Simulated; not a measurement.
# Which axis? Three views of CuI

CuI (space group P4/nmm, No. 129), with a = 3.956 Å and c = 6.188 Å. This is the relaxed structure, by LDA.

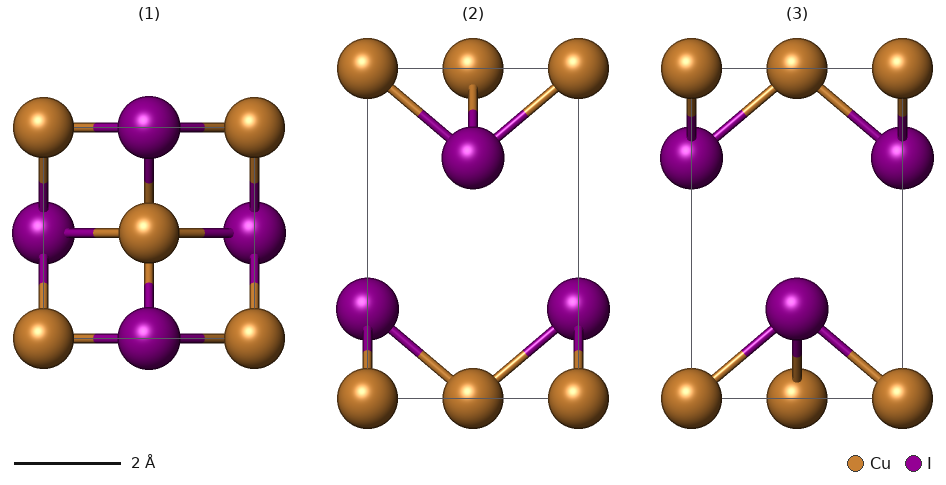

## Read from the plot

1. Which panel looks down c?

## Answers

1. Panel (1). Down c the outline of a tetragonal cell is a square, 3.96 Å on a side. The other two show rectangles of 3.96 by 6.19 Å.

Atoms that lie behind one another merge in such a view: the 14 balls drawn show at 9 places down a, 9 places down b and 9 places down c.

CuI normally takes another structure (F4̄3m).

Measured cost: 8.1 s on 4 threads of Arm Neoverse V2, shared host (cell relaxation, LDA, CuI, 4 atoms, k-mesh 8×8×6, cutoff 420 eV).
